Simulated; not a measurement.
# Li_Mg in MgO (Fm-3m), charge +1, part 2 of 2

One charge state (+1) of a substitutional impurity in MgO (Fm-3m), run in a cell of 54 host atoms with 1 Mg taken out and 1 Li put in.

Plane-wave PAW DFT, r2SCAN; relaxation and single points of a defect supercell at fixed charge in a uniform background.

So far: Set-up; Relaxation, r2SCAN.

**3. Levels and charges at this geometry**

Level of this step: plane-wave PAW DFT, r2SCAN; single point of a charged defect supercell on the structure relaxed with r2SCAN; PAW set soft_1.

Defect states can disperse in a cell of this size, so the energy is taken again at a 2×2×2 shifted mesh, on the relaxed structure. This run also reports how far each state near the gap is spread.

The sampling is now a 2×2×2 shifted mesh.

The input, qp1.point/input.yaml:

```yaml
crystal:
  checkpoint: "../qp1.relax_smeared.run"
  host: checkpoint
total_charge: 1
basis:
  ecutwfc: 500
  xc_grid: 2
hamiltonian:
  xc: r2scan
  pseudopotentials: { kind: paw, paw: { folder: soft_1 } }
kpoints:
  mp_grid: { grid: [2, 2, 2], shift: [0.5, 0.5, 0.5] }
scf:
  occupations: { method: fermi_dirac, width: 0.01 }
  max_iter: 100
output:
  forces: true
  eigenvalues: true
  charged_corrections:
    epsilon: 3.24
    static_epsilon: 10.37
    defect_position: [0.666667, 0.666667, 0.333333]
  eigenstates: { localisation: true }
  populations: true
  band_densities: [{ bands: [v1, v1] }, { bands: [c1, c1] }]
  write_density: true
  write_potential: true
  volumetric_format: npy
checkpoint:
  read: "../qp1.relax_smeared.run"
  write: "../qp1.point.run"
  compress: false
  write_wavefunctions: false
  write_every: 100000
```

Launch:

```sh
> dft run input.yaml --threads 4 --pin off --max-ram 7536MiB --backend cpu --events-out ev --progress --plain --runs-dir out
```

Numbers of over 12 decimals in the logs are rounded to 6 here.

What it wrote:

```text
[...]
crystal.checkpoint: the structure is that of <dir>, a `relax` run, at its step 5: its result, under r2scan at a charge of 1 e; 54 atoms read, 0 with a starting moment; crystal.structure_sha256 for this input is
[...]
Crystal: 54 atoms, lattice volume = 502.776 Å³
Basis set: ecut = 500 eV, 12675 PW (Γ), exchange–correlation on 144×144×144 points (8 copies of the dense FFT grid, shifted against one another)
Bands: 266, of which v1, the nominal top of the filled ones, is band 212 counted from 1 (211 counted from 0)
Symmetry: 1 space group operations
[...]
k-points: 4 of 8 (time reversal used)
[...]
Stability of the state it starts from, as read at its close in the unpolarized treatment: not read negative (Ritz values of 1 − χ₀K, real part plus size of imaginary part, from 1.0 to 1.1, by its mixing steps under no symmetry)
[...]
SCF iter  12: F=-65736.887379 eV  HF=-65736.887379 eV  |F-HF|=4.43e-8  |Δ(HF+E_count)|=   3.56e-8  Δρ=2.91e-6  dr2=5.78e-8  dr2_τ=2.68e-9  ethr=2.36e-11  ⟨swp⟩=8.5  Hψ=5629  notcnv=0
SCF 1 converged in 12 iterations: F = -65736.887379 eV  dr2 = 5.78e-8
[...]
SCF converged after 12 iterations
Free energy (F): -65736.887379 eV
[...]
Internal energy: -65736.870661 eV  (E = F + TS)
E sigma→0 (E₀):  -65736.879020 eV
Entropy (-TS):   -0.016717 eV (-0.310 meV/atom)
Fermi energy:    7.222337 eV
[...]
--- Forces (eV/Å), atoms counted from 1 ---
  atom   1  Mg    -0.00212467    -0.00390540     0.04652208
  atom   2  O     -0.00644306    -0.00579887     0.00129708
  [... 10 atoms left out ...]
  atom  13  Mg    -0.00974881    -0.00030594     0.00780398
  [... 14 atoms left out ...]
  atom  28  O      0.00349772     0.00705345     0.03460840
  [... 3 atoms left out ...]
  atom  32  O      0.00193530     0.03837117     0.00600035
  [... 1 atom left out ...]
  atom  34  O     -0.03483318    -0.00286762    -0.00395004
  [... 2 atoms left out ...]
  atom  37  Mg    -0.00072761    -0.01030482     0.01179757
  [... 6 atoms left out ...]
  atom  44  O      0.03708626     0.00223025     0.00377353
  [... 1 atom left out ...]
  atom  46  O     -0.00232577    -0.03691153    -0.00700420
  [... 2 atoms left out ...]
  atom  49  Mg    -0.00748069    -0.00873556     0.00642137
  atom  50  O     -0.00444576    -0.00636336    -0.03787752
  atom  51  Li    -0.00028098    -0.00109501     0.00012421
  [... 3 atoms left out ...]
  max |Σ_I F_I| component: 2.39e-2 eV/Å
--- Charged-cell corrections in eV (Makov–Payne, q = +1.000 e, ε = 3.240 of the electrons, 10.370 with the ions) ---
[...]
E_corr1          = +0.807157  (monopole, q²α_M/2εL)
  F Makov-Payne    = n/a  (the rows are of the electrons' constant alone; dft place-levels tells what screens the charge)
[...]
--- Band table (eV) ---
[...]
[... further k-points left out ...]
--- Löwdin populations: 54 sites ---
  site symbol       q [e]
     0     Mg      8.4322
     1      O      7.3745
  [... 10 atoms left out ...]
    12     Mg      8.4258
  [... 14 atoms left out ...]
    27      O      7.3392
  [... 3 atoms left out ...]
    31      O      7.3392
  [... 1 atom left out ...]
    33      O      7.3392
  [... 2 atoms left out ...]
    36     Mg      8.4258
  [... 6 atoms left out ...]
    43      O      7.3392
  [... 1 atom left out ...]
    45      O      7.3393
  [... 2 atoms left out ...]
    48     Mg      8.4259
    49      O      7.3392
    50     Li      2.3122
  [... 3 atoms left out ...]
  spilling = 0.008268 (of n_electrons = 424.000000)
--- Band densities, each state counted as filled ---
  window                                       electrons  max residual (eV)  cut levels
  bands: [v1, v1]                               2.000000             7.5e-5           1
  bands: [c1, c1]                               2.000000             7.5e-5           1
```

The job ended after 54 s (4 threads of Intel Xeon Platinum 8259CL at 2.50GHz (Skylake/Cascade Lake), shared host; peak memory 3.5 GiB; 3.5 min of CPU time).

Under r2SCAN at a 2×2×2 shifted mesh the largest force component on this structure is 0.05 eV/Å.

From eigenstates.tsv, first k-point; energies on the run's zero. The participation number counts the atoms that a state is spread over, of 54; bands count from 0.

```tsv
spin	band	energy (eV)	occupation	participation	largest share on	share
both	205	6.852	2.00	21.9	O50	0.07
both	206	6.952	2.00	24.0	O46	0.07
both	207	6.952	2.00	23.9	O28	0.07
both	208	6.984	2.00	27.8	O50	0.06
both	209	7.110	2.00	15.5	O28	0.14
both	210	7.111	2.00	15.4	O34	0.13
both	211	7.349	0.00	28.9	O28	0.05
both	212	7.349	0.00	28.9	O34	0.05
both	213	13.663	0.00	53.5	O6	0.02
both	214	15.565	0.00	53.1	O20	0.02
both	215	16.294	0.00	50.7	O22	0.03
```

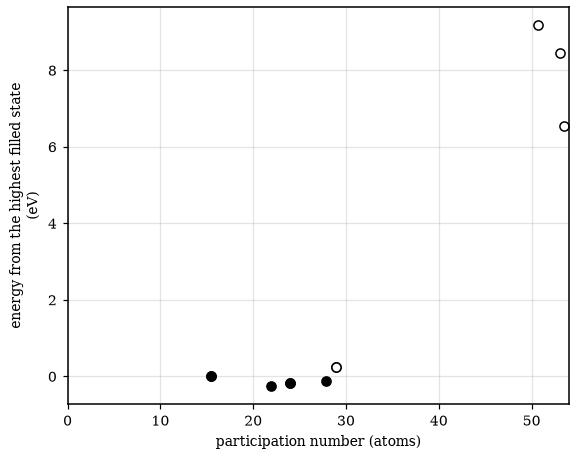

States next to the filling edge at the first k-point: energy against spread. Filled marks are occupied, open marks empty.

Löwdin populations of the atoms near the centre, and their excess over far atoms of the same element, which can also hold differences between inequivalent host sites (the log counts sites from 0):

```tsv
atom	distance from the centre (Å)	electrons	excess
Li51	0.01	2.312	-
O44	2.15	7.339	-0.039
O32	2.15	7.339	-0.039
O50	2.15	7.339	-0.039
O28	2.16	7.339	-0.039
O46	2.16	7.339	-0.039
O34	2.16	7.339	-0.039
Mg13	2.94	8.426	-0.005
```

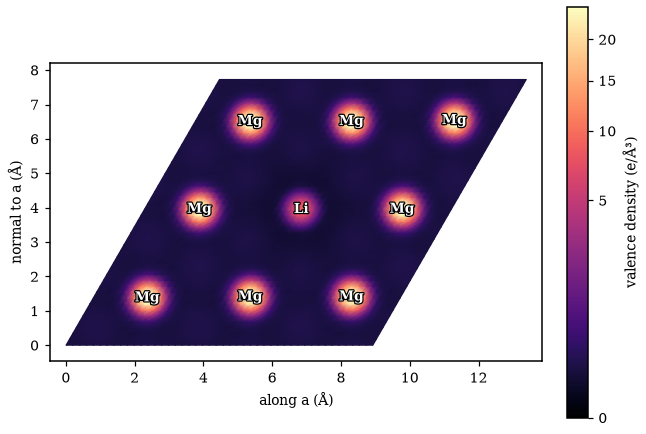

Valence density in the ac plane at fractional y = 0.667, through the centre, with atoms of Mg and Li within 0.45 Å of it. It is the smooth field of the valence electrons, not physical close to the nuclei. The colour scale is stretched toward low values.

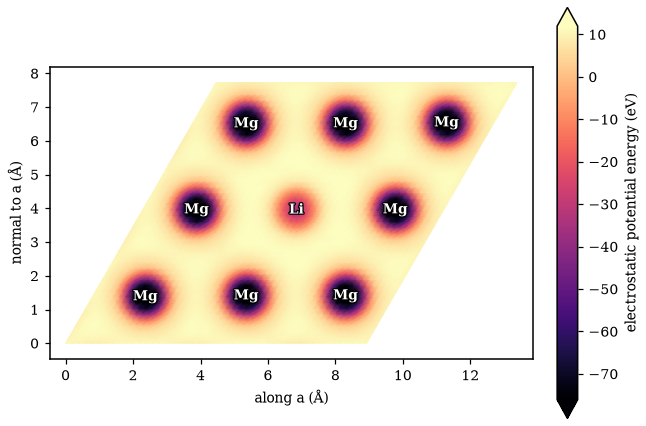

Electrostatic potential energy in the ac plane at fractional y = 0.667, through the centre, with atoms of Mg and Li within 0.45 Å of it. With pseudopotentials it is smooth inside the atoms' cores, unlike the true potential.

From the caveats of place-levels on the r2SCAN run of this state at a 2×2×2 shifted mesh, each cut to its opening words:

- charge +1: how wide its charge is, is not read beside other atoms or cores, and a band state would take no correction
- charge +1: a band-filling correction moves a carrier to the host's band edge, which changes its energy by -0.206 eV
- charge +1: its alignment with the host at atomic sites is doubtful: the cell is too small to show whether the defect's potential has decayed: take a larger one

**4. What came out**

```yaml
charge: +1
total_moment: none, the run has no spin polarisation
energy_gained_in_the_first_finished_relaxation_of_this_state_as_set_up: 1.06 eV, from the randomly displaced start
largest_displacement_from_the_ideal_sites: 0.05 Å
neighbours_of_li51: O 2.15, O 2.15, O 2.15, O 2.15, O 2.15, O 2.15 Å
move_of_li51_off_its_site: 0.00 Å
states_at_the_filling_edge: filled in part
```

At charge +1 the cell relaxes by 1.06 eV from its start (a figure that depends in part on that start) in its first finished relaxation; after the last one (r2SCAN) atoms stand up to 0.05 Å from the ideal sites. place-levels (r2SCAN) holds charge +1 at 0 μB (lowest) and 2 μB (0.01 eV over the lowest), and puts (+1/0) at 0.00 eV (with band filling) above the valence top, with a gap of 5.68 eV. The energy fell by 1.060 eV from the randomly displaced start; against the sites as typed, O44 ends farthest off, by 0.05 Å, once the mean shift is taken out. Against a neutral run at the same places, place-levels reads the difference in charge as wide (3.14 Å where it is widest against the cell, wide from 1.26 Å); the carrier so read can be that of either run. Under r2SCAN at a 2×2×2 shifted mesh, some levels at the filling edge are filled in part, under a smearing of 0.01 eV. Under r2SCAN at a 2×2×2 shifted mesh, the place-levels run that reads this state adds a band-filling term of -0.21 eV, which it does where it finds carriers beyond a band edge of the host. Fixed occupations did not converge here, and a width of 0.01 eV did. What this leaves open: the images are only 8.9 Å apart; r2SCAN makes the gap too small and tends to spread out bound carriers.

[Logs are printed without paths, hosts, clocks, repeated set-up lines and the standing remarks that a program may print on its own settings, such as how far it seeks lower states.]

[Hosts, paths, dates, database ids (printed as entryN), source tags and the programs' standing remarks are cut or masked in the printed files.]

[A defect's name tells the site on which it was built; relaxed atoms can leave that site.]

[For some hosts the program warned that the k-mesh of the response run may be too coarse for force constants and the static dielectric constant; such warnings are not shown here.]
